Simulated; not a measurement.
**Tc of W (Im-3m) from its phonons**

Aim: the phonon-mediated transition temperature of W (Im-3m) at ambient pressure, over a range of μ*. The cell shown first is a relaxed one, from steps not shown here.

Program: an electronic-structure code. Level of theory: DFT PBE, scalar-relativistic, plane waves, PAW; PAW set soft_1, in the first sound run; inputs show where later runs differ. Results are calculated unless marked as measured.

## Step 1: The cell after earlier relaxation steps

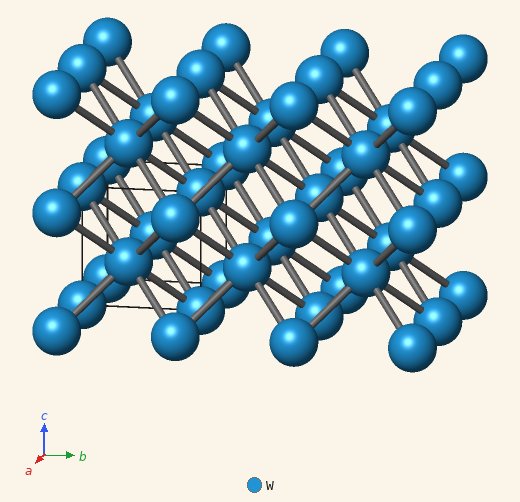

Start, viewed slightly off an axis; tungsten blue. 2×3×2 cells are drawn. This picture shows the conventional cell, with its axes. Some periodic images of atoms are drawn too.

Structure file:

```cif
data_structure
_symmetry_space_group_name_H-M 'Im-3m'
_symmetry_Int_Tables_number 229
_cell_length_a 3.1853
_cell_length_b 3.1853
_cell_length_c 3.1853
_cell_angle_alpha 90.000
_cell_angle_beta 90.000
_cell_angle_gamma 90.000
_cell_volume 32.32
loop_
_atom_site_label
_atom_site_type_symbol
_atom_site_symmetry_multiplicity
_atom_site_Wyckoff_symbol
_atom_site_fract_x
_atom_site_fract_y
_atom_site_fract_z
_atom_site_occupancy
W1 W 2 a 0.00000 0.00000 0.00000 1
```

## Step 2: Electron–phonon run: finite displacements

The run that gives the couplings also evaluates McMillan's and Allen and Dynes's formulas and, where asked, the Eliashberg equations, over a range of μ*.

The input, input.yaml:

```yaml
crystal:
  lattice:
    - [-1.5926656268, 1.5926656268, 1.5926656268]
    - [1.5926656268, -1.5926656268, 1.5926656268]
    - [1.5926656268, 1.5926656268, -1.5926656268]
  atoms:
    - { symbol: W, position: [0.0, 0.0, 0.0] }
kpoints:
  mp_grid: { grid: [12, 12, 12] }
hamiltonian:
  xc: pbe
  pseudopotentials: { kind: paw, paw: { folder: soft_1 } }
scf:
  occupations: { method: methfessel_paxton, width: 0.2 }
output:
  eigenvalues: true
phonons:
  method: fd
  supercell: [4, 4, 4]
  temperatures: { t_max: 1000, t_step: 50 }
  qpath:
    path:
      - [[0.0, 0.0, 0.0], [0.5, -0.5, 0.5], [0.0, 0.0, 0.5], [0.0, 0.0, 0.0], [0.25, 0.25, 0.25], [0.5, -0.5, 0.5]]
      - [[0.25, 0.25, 0.25], [0.0, 0.0, 0.5]]
    npoints: 6
  electrical_resistivity:
    mesh: [20, 20, 20]
    temperatures: [20.0, 50.0, 80.0, 100.0, 150.0, 200.0, 273.0, 300.0, 400.0, 500.0, 600.0, 800.0]
  superconductivity: { mesh: [20, 20, 20], eliashberg_equations: false }
```

Run with:

```console
dft run input.yaml --threads 16 --pin off --max-ram 92160MiB --backend cuda --events-out ev --progress --plain --runs-dir out --max-vram 78GiB
```

Numbers of over 12 decimals in the logs are rounded to 6 here.

What it wrote:

```text
Engine: dft, aarch64-unknown-linux-gnu
Pseudopotentials: kind: paw
Pseudopotential: W, paw, valence charge 14, recommended cutoff 420 eV (normal), soft_1/W.paw
Functional definition: PBE
  parameter kappa = 0.804
  parameter beta = 0.066725
  exchange = pbe_x(kappa = kappa, mu = beta*pi^2/3)
  correlation = pbe_c(beta = beta)
[...]
Crystal: 64 atoms, lattice volume = 1034.222 Å³
Basis set: ecut = 420 eV, 20209 PW (Γ), exchange–correlation on 150×150×150 points (8 copies of the dense FFT grid, shifted against one another)
Bands: 704, of which v1, the nominal top of the filled ones, is band 448 counted from 1 (447 counted from 0)
Symmetry: 3072 space group operations
k-points: 4 of 27
Non-local potential: W, projectors of the file, l = 0: 3, l = 1: 2, l = 2: 2, l = 3: 1
PAW form: soft (Blöchl's): semilocal exchange-correlation on the pseudo side does not see the compensation charge
PAW one-centre angular grid: W, 590 points (default); XC on 64 Gauss nodes
Initial density: handed on by an earlier stage of this run
Initial wavefunctions: those handed on with the density
[...]
Functional: x = pbe(κ = 0.804, μ = 0.219515), c = pbe(β = 0.066725)
SCF iter   1: F=—  HF=-664698.994000 eV  |F-HF|=—  |Δ(HF+E_count)|=         —  Δρ=1.42e-8  dr2=2.09e-12  ethr=1.00e-12  ⟨swp⟩=3.0  Hψ=6518  notcnv=0  defer=8
preconditioner: auto → Kerker (q_TF=auto, 2.664 Å⁻¹)  [metal: Δε(μ)=0.042 eV  Ē_g=8.720 eV  σ=0.200 eV  W_gap=0.18  n_scr=320 (ndim 8)  ℏωp=22.6 eV  f_vac=0.000  D(μ)=34.71/eV (n_scr^D=248)]
SCF iter   2: F=-664698.994000 eV  HF=-664698.994000 eV  |F-HF|=0.00e0  |Δ(HF+E_count)|=  1.16e-10  S|Δr|=    0.00e0  Δρ=8.58e-9  dr2=7.76e-13  ethr=1.00e-12  ⟨swp⟩=3.8  Hψ=3839  notcnv=0
SCF 1 converged in 2 iterations: F = -664698.994000 eV  dr2 = 7.76e-13
  greatest PAW one-centre occupation: 0.999 electrons in one spin orbital (limit 2), on the W atom at site 63 (counted from 0), in its partial waves of l = 0
[...]
Symmetry: 8 space group operations
k-points: 6 of 27 (time reversal used)
[...]
iter 1 solved again at ethr=5.14e-9 eV; its pass at ethr=3.10e-3 eV (dr2=4.60e-5 eV) is discarded
SCF iter   1: F=—  HF=-664698.993953 eV  |F-HF|=—  |Δ(HF+E_count)|=         —  Δρ=5.79e-5  dr2=4.94e-5  ethr=5.14e-9  ⟨swp⟩=2.3  Hψ=14117  notcnv=0  defer=5
preconditioner: auto → Kerker (q_TF=auto, 2.664 Å⁻¹)  [metal: Δε(μ)=0.042 eV  Ē_g=8.720 eV  σ=0.200 eV  W_gap=0.17  n_scr=320 (ndim 8)  ℏωp=22.6 eV  f_vac=0.000  D(μ)=34.71/eV (n_scr^D=248)]
SCF iter   2: F=—  HF=-664698.993949 eV  |F-HF|=—  |Δ(HF+E_count)|=   4.22e-6  S|Δr|=    0.00e0  Δρ=3.39e-5  dr2=2.00e-5  ethr=5.14e-9  ⟨swp⟩=1.0  Hψ=2906  notcnv=0  defer=5
[...]
SCF iter   8: F=-664698.993946 eV  HF=-664698.993946 eV  |F-HF|=1.16e-10  |Δ(HF+E_count)|=    0.00e0  S|Δr|=    0.00e0  Δρ=4.46e-9  dr2=5.95e-13  ethr=1.00e-12  ⟨swp⟩=4.0  Hψ=10802  notcnv=0
SCF 2 converged in 8 iterations: F = -664698.993946 eV  dr2 = 5.95e-13
  greatest PAW one-centre occupation: 0.999 electrons in one spin orbital (limit 2), on the W atom at site 1 (counted from 0), in its partial waves of l = 0
[...]
Crystal: 1 atoms, lattice volume = 16.160 Å³
Basis set: ecut = 420 eV, 321 PW (Γ), exchange–correlation on 40×40×40 points (8 copies of the dense FFT grid, shifted against one another)
Bands: 11, of which v1, the nominal top of the filled ones, is band 7 counted from 1 (6 counted from 0)
[...]
SCF iter   1: F=—  HF=-10386.122527 eV  |F-HF|=—  |Δ(HF+E_count)|=         —  Δρ=6.35e-2  dr2=5.67e-1  ethr=3.10e-3  ⟨swp⟩=5.1  Hψ=4173  notcnv=0
[...]
SCF iter   2: F=—  HF=-10385.927269 eV  |F-HF|=—  |Δ(HF+E_count)|=   1.95e-1  S|Δr|=    0.00e0  Δρ=2.34e-2  dr2=3.81e-2  ethr=3.10e-3  ⟨swp⟩=2.8  Hψ=1964  notcnv=0
SCF iter   3: F=—  HF=-10385.921834 eV  |F-HF|=—  |Δ(HF+E_count)|=   5.44e-3  S|Δr|=    0.00e0  Δρ=7.11e-3  dr2=2.49e-3  ethr=2.72e-4  ⟨swp⟩=1.6  Hψ=917  notcnv=0
SCF iter   4: F=—  HF=-10385.921776 eV  |F-HF|=—  |Δ(HF+E_count)|=   5.73e-5  S|Δr|=    0.00e0  Δρ=2.62e-4  dr2=5.76e-6  ethr=1.78e-5  ⟨swp⟩=1.0  Hψ=792  notcnv=0
SCF iter   5: F=—  HF=-10385.921732 eV  |F-HF|=—  |Δ(HF+E_count)|=   4.43e-5  S|Δr|=    0.00e0  Δρ=6.34e-5  dr2=2.03e-7  ethr=4.12e-8  ⟨swp⟩=2.0  Hψ=1298  notcnv=0
[...]
SCF 3 converged in 8 iterations: F = -10385.921781 eV  dr2 = 8.50e-12
[...]
SCF converged after 2 iterations
[...]
Hall coefficient in a weak field at 50 K (a third of the trace): 1.208e-10 m³/C (as a tensor it moves by 24.3 % between the two finest meshes); by each state's relaxation time: 1.400e-10 m³/C; by a constant relaxation time: 4.479e-11 m³/C
  mean free path at 80 K (of a tensor a third of its trace): 134 nm by what each carries, 111 by the Fermi surface alone
  Hall coefficient in a weak field at 80 K (a third of the trace): 1.455e-10 m³/C (as a tensor it moves by 15.0 % between the two finest meshes); by each state's relaxation time: 1.600e-10 m³/C; by a constant relaxation time: 4.321e-11 m³/C
  mean free path at 100 K (of a tensor a third of its trace): 79.7 nm by what each carries, 68.2 by the Fermi surface alone
  Hall coefficient in a weak field at 100 K (a third of the trace): 1.494e-10 m³/C (as a tensor it moves by 14.3 % between the two finest meshes); by each state's relaxation time: 1.601e-10 m³/C; by a constant relaxation time: 4.243e-11 m³/C
  mean free path at 150 K (of a tensor a third of its trace): 39.1 nm by what each carries, 34.6 by the Fermi surface alone
  Hall coefficient in a weak field at 150 K (a third of the trace): 1.512e-10 m³/C (as a tensor it moves by 14.4 % between the two finest meshes); by each state's relaxation time: 1.572e-10 m³/C; by a constant relaxation time: 4.105e-11 m³/C
  mean free path at 200 K (of a tensor a third of its trace): 26.4 nm by what each carries, 23.6 by the Fermi surface alone
  Hall coefficient in a weak field at 200 K (a third of the trace): 1.516e-10 m³/C (as a tensor it moves by 14.3 % between the two finest meshes); by each state's relaxation time: 1.560e-10 m³/C; by a constant relaxation time: 4.010e-11 m³/C
  mean free path at 273 K (of a tensor a third of its trace): 18.3 nm by what each carries, 16.4 by the Fermi surface alone
  Hall coefficient in a weak field at 273 K (a third of the trace): 1.525e-10 m³/C (as a tensor it moves by 14.1 % between the two finest meshes); by each state's relaxation time: 1.559e-10 m³/C; by a constant relaxation time: 3.902e-11 m³/C
  mean free path at 300 K (of a tensor a third of its trace): 16.5 nm by what each carries, 14.8 by the Fermi surface alone
  Hall coefficient in a weak field at 300 K (a third of the trace): 1.529e-10 m³/C (as a tensor it moves by 13.9 % between the two finest meshes); by each state's relaxation time: 1.562e-10 m³/C; by a constant relaxation time: 3.867e-11 m³/C
  mean free path at 400 K (of a tensor a third of its trace): 12.2 nm by what each carries, 10.9 by the Fermi surface alone
  Hall coefficient in a weak field at 400 K (a third of the trace): 1.550e-10 m³/C (as a tensor it moves by 13.5 % between the two finest meshes); by each state's relaxation time: 1.576e-10 m³/C; by a constant relaxation time: 3.746e-11 m³/C
  mean free path at 500 K (of a tensor a third of its trace): 9.69 nm by what each carries, 8.61 by the Fermi surface alone
  Hall coefficient in a weak field at 500 K (a third of the trace): 1.576e-10 m³/C (as a tensor it moves by 13.1 % between the two finest meshes); by each state's relaxation time: 1.597e-10 m³/C; by a constant relaxation time: 3.639e-11 m³/C
  mean free path at 600 K (of a tensor a third of its trace): 8.08 nm by what each carries, 7.16 by the Fermi surface alone
  Hall coefficient in a weak field at 600 K (a third of the trace): 1.606e-10 m³/C (as a tensor it moves by 12.9 % between the two finest meshes); by each state's relaxation time: 1.623e-10 m³/C; by a constant relaxation time: 3.544e-11 m³/C
  mean free path at 800 K (of a tensor a third of its trace): 6.12 nm by what each carries, 5.37 by the Fermi surface alone
  Hall coefficient in a weak field at 800 K (a third of the trace): 1.673e-10 m³/C (as a tensor it moves by 12.7 % between the two finest meshes); by each state's relaxation time: 1.680e-10 m³/C; by a constant relaxation time: 3.389e-11 m³/C
  the resistivity times a path that all electrons share, by the Fermi surface of the deck's mesh alone (a third of the trace): 8.491e-16 Ω·m²
  not converged in the mesh (λ; λ_tr; the resistivity at 20 K by 4.23 %; the resistivity at 50 K by 9.43 %; the resistivity at 80 K by 8.95 %; the resistivity at 100 K by 8.84 %; the resistivity at 150 K by 8.89 %; the resistivity at 200 K by 8.93 %; the resistivity at 273 K by 8.87 %; the resistivity at 300 K by 8.82 %; the resistivity at 400 K by 8.54 %; the resistivity at 500 K by 8.15 %; the resistivity at 600 K  [...]
  vibrations of 64 cells: unjudged by the run; compare a larger repeat
  the changes of the potential over all sites missed a rigid shift's by 0.00 % (the site terms' by 0.01 %)
  at the force constants' own smearing the fine mesh and the k-points of their solves give squared frequencies that differ by 8.3 % of the larger at the most, at (0.25, -0.5, -0.5)
--- Superconductivity: potentials and phonons of a 4×4×4 supercell ---
  pairing by harmonic phonons, in the closed forms alone; spin fluctuations are left out, and so is spin–orbit coupling
           mesh         λ    ħω_log (meV)  μ* declared at (meV)
       20×20×20    0.2929          18.640               19.609
       10×10×10    0.3389          18.819               19.661
          5×5×5    0.3273          19.371               20.013
  λ by the species' shares of the modes' patterns: W 0.2929
  transition temperature on the deck's mesh (K), isotropic and anisotropic, restricted to the Fermi surface (FSR) and over the full bandwidth (FBW), and the last with the density of states resolved in a narrower window:
        μ*   McMillan   Allen–Dynes      iso. FSR      iso. FBW    aniso. FSR    aniso. FBW  narrow window
      0.08      0.205         0.207             -             -             -             -              -
      0.10      0.082         0.083             -             -             -             -              -
      0.12      0.025         0.025             -             -             -             -              -
      0.13      0.012         0.012             -             -             -             -              -
      0.14      0.005         0.005             -             -             -             -              -
      0.16      0.000         0.000             -             -             -             -              -
      0.20      0.000         0.000             -             -             -             -              -
  not judged without the Eliashberg equations: between neighbouring meshes, the two finest first, λ moves by 15.71 % and 3.41 %
  vibrations of 64 cells: unjudged by the run; compare a larger repeat
  the changes of the potential over all sites missed a rigid shift's by 0.00 % (the site terms' by 0.01 %)
  at the force constants' own smearing the fine mesh and the k-points of their solves give squared frequencies that differ by 8.3 % of the larger at the most, at (0.25, -0.5, -0.5)
```

Wall time 26 s (1 × NVIDIA GB200 with 16 threads of Arm Neoverse V2, shared host); peak memory 3.3 GiB.

This step gave:

```yaml
volume_per_atom: 16.16 Å³/atom
metallic_on_mesh: yes
gap_on_the_k_mesh: 0 eV
zero_point_energy: 0.02910 eV/cell
share_of_imaginary_modes_in_the_plain_interpolation_between_solved_wavevectors: 0
highest_frequency_solved_or_plainly_interpolated: 217.5 cm⁻¹
debye_temperature_second_moment: 298 K
resistivity_at_300_k: 5.751 μΩ cm
coupling_constant_lambda: 0.2929
density_of_states_at_the_fermi_level: 0.2156 states/eV a spin and cell
log_mean_phonon_energy_omega_log: 18.64 meV
transport_coupling_constant_lambda_tr: 0.2888, 0.2888, 0.2888 (xx, yy, zz)
drude_plasma_energy: 7.394, 7.394, 7.394 eV (xx, yy, zz)
resistivity_times_mean_free_path: 8.491, 8.491, 8.491 × 10⁻¹⁶ Ω m² (xx, yy, zz)
second_moment_phonon_energy_omega: 19.61 meV
coupling_lambda_by_branch: 0.122, 0.0946, 0.0763 (branches by rank of frequency)
```

An empty cell: under 1 mK by a formula, or no transition down to the floor of the Eliashberg search. Transition temperatures:

```
  μ*  McMillan Tc (K)  Allen–Dynes Tc (K)
0.08            0.205               0.207
 0.1            0.082              0.0828
0.12           0.0246              0.0248
0.13           0.0116              0.0117
0.14          0.00473             0.00477
0.16                -                   -
 0.2                -                   -
```

## Step 3: Resistivity: r2SCAN at its own relaxed cell

The functional sets the lattice constant, the bands and the force constants.

This step: DFT r2SCAN, scalar-relativistic, plane waves, PAW; PAW set soft_1.

input.yaml, as its differences from that of step 2:

```diff
@@ -2,5 +2,5 @@
   lattice:
-    - [-1.5926656268, 1.5926656268, 1.5926656268]
-    - [1.5926656268, -1.5926656268, 1.5926656268]
-    - [1.5926656268, 1.5926656268, -1.5926656268]
+    - [-1.5853682113, 1.5853682113, 1.5853682113]
+    - [1.5853682113, -1.5853682113, 1.5853682113]
+    - [1.5853682113, 1.5853682113, -1.5853682113]
   atoms:
@@ -10,3 +10,3 @@
 hamiltonian:
-  xc: pbe
+  xc: r2scan
   pseudopotentials: { kind: paw, paw: { folder: soft_1 } }
@@ -17,4 +17,4 @@
 phonons:
-  method: fd
-  supercell: [4, 4, 4]
+  method: dfpt
+  qmesh: [4, 4, 4]
   temperatures: { t_max: 1000, t_step: 50 }
```

What it wrote:

```text
[...]
Crystal: 1 atoms, lattice volume = 15.939 Å³
Basis set: ecut = 500 eV, 381 PW (Γ), exchange–correlation on 120×120×120 points (125 copies of the dense FFT grid, shifted against one another)
Bands: 11, of which v1, the nominal top of the filled ones, is band 7 counted from 1 (6 counted from 0)
Symmetry: 48 space group operations
k-points: 163 of 1728 (irreducible under 8 space group operations, time reversal used)
[...]
SCF iter   1: F=—  HF=-10398.288641 eV  |F-HF|=—  |Δ(HF+E_count)|=         —  Δρ=6.04e-2  dr2=4.79e-1  dr2_τ=2.40e-2  ethr=3.10e-3  ⟨swp⟩=5.0  Hψ=9644  notcnv=0
[...]
SCF iter   2: F=—  HF=-10398.241760 eV  |F-HF|=—  |Δ(HF+E_count)|=   4.69e-2  S|Δr|=    0.00e0  Δρ=2.61e-2  dr2=4.64e-2  dr2_τ=1.51e-2  ethr=3.10e-3  ⟨swp⟩=2.8  Hψ=4574  notcnv=0
[...]
SCF iter   7: F=-10398.259956 eV  HF=-10398.259956 eV  |F-HF|=1.82e-12  |Δ(HF+E_count)|=  7.28e-12  S|Δr|=    0.00e0  Δρ=2.23e-7  dr2=5.54e-12  dr2_τ=7.81e-13  ethr=1.00e-12  ⟨swp⟩=8.0  Hψ=11060  notcnv=0
SCF 1 converged in 7 iterations: F = -10398.259956 eV  dr2 = 5.54e-12
[...]
DFPT response loops at Γ: preconditioner auto → Kerker (q_TF=auto, 2.670 Å⁻¹) (partly filled bands, converged f_vac=0.000); β = 1.00, the filter's whole step (`scf.mixing.beta` (0.50) is not read by the response loops under this deck's `scf.mixing.preconditioner`; to damp them name `kerker` or `kerker_dos`, under which they read `scf.mixing.beta`, and type it under 1.00, their step now; both keys bind the ground state too); Broyden in place of MSR1
[...]
NSCF: frozen V_eff on 72 k-points, pencils in batches of 32, up to order 44
[...]
NSCF: frozen V_eff on 1872 k-points
[...]
k-points: 72 of 1728
[...]
SCF iter   1: F=—  HF=-10398.288599 eV  |F-HF|=—  |Δ(HF+E_count)|=         —  Δρ=6.04e-2  dr2=4.79e-1  dr2_τ=2.40e-2  ethr=3.10e-3  ⟨swp⟩=5.0  Hψ=4286  notcnv=0
SCF iter   2: F=—  HF=-10398.241795 eV  |F-HF|=—  |Δ(HF+E_count)|=   4.68e-2  S|Δr|=    0.00e0  Δρ=2.61e-2  dr2=4.64e-2  dr2_τ=1.51e-2  ethr=3.10e-3  ⟨swp⟩=2.8  Hψ=2012  notcnv=0
[...]
SCF 2 converged in 7 iterations: F = -10398.259956 eV  dr2 = 5.15e-12
[...]
SCF converged after 7 iterations
[...]
vibrations of 64 cells: unjudged by the run; compare a larger repeat
[...]
--- Superconductivity: potentials and phonons of a 4×4×4 supercell ---
[...]
mesh         λ    ħω_log (meV)  μ* declared at (meV)
       20×20×20    0.2668          19.348               20.425
       10×10×10    0.3092          19.615               20.513
          5×5×5    0.3025          20.274               20.949
  λ by the species' shares of the modes' patterns: W 0.2668
[...]
0.08      0.094         0.095             -             -             -             -              -
      0.10      0.029         0.029             -             -             -             -              -
      0.12      0.006         0.006             -             -             -             -              -
      0.13      0.002         0.002             -             -             -             -              -
      0.14      0.001         0.001             -             -             -             -              -
      0.16      0.000         0.000             -             -             -             -              -
      0.20      0.000         0.000             -             -             -             -              -
[...]
vibrations of 64 cells: unjudged by the run; compare a larger repeat
[...]
```

Run time: 71 s. Hardware: 1 × NVIDIA GB200 with 16 threads; peak memory 3.5 GiB.

Numbers from this step:

```yaml
volume_per_atom: 15.94 Å³/atom
zero_point_energy: 0.03044 eV/cell
highest_frequency_solved_or_plainly_interpolated: 226.5 cm⁻¹
debye_temperature_second_moment: 311 K
resistivity_at_300_k: 5.285 μΩ cm
coupling_constant_lambda: 0.2668
density_of_states_at_the_fermi_level: 0.1881 states/eV a spin and cell
log_mean_phonon_energy_omega_log: 19.35 meV
transport_coupling_constant_lambda_tr: 0.2672, 0.2672, 0.2672 (xx, yy, zz)
drude_plasma_energy: 7.432, 7.432, 7.432 eV (xx, yy, zz)
resistivity_times_mean_free_path: 8.933, 8.933, 8.933 × 10⁻¹⁶ Ω m² (xx, yy, zz)
second_moment_phonon_energy_omega: 20.43 meV
coupling_lambda_by_branch: 0.112, 0.084, 0.0711 (branches by rank of frequency)
```

An empty cell: under 1 mK by a formula, or no transition down to the floor of the Eliashberg search. Transition temperatures:

```
  μ*  McMillan Tc (K)  Allen–Dynes Tc (K)
0.08           0.0945              0.0952
 0.1           0.0291              0.0293
0.12          0.00581             0.00585
0.13          0.00204             0.00205
0.14                -                   -
0.16                -                   -
 0.2                -                   -
```

(Part 1 of 2 ends here.)

[Logs are printed without paths, hosts, clocks, repeated set-up lines and the standing remarks that a program may print on its own settings, such as how far it seeks lower states.]

[Hosts, paths, dates, database ids (printed as entryN), source tags and the programs' standing remarks are cut or masked in the printed files.]
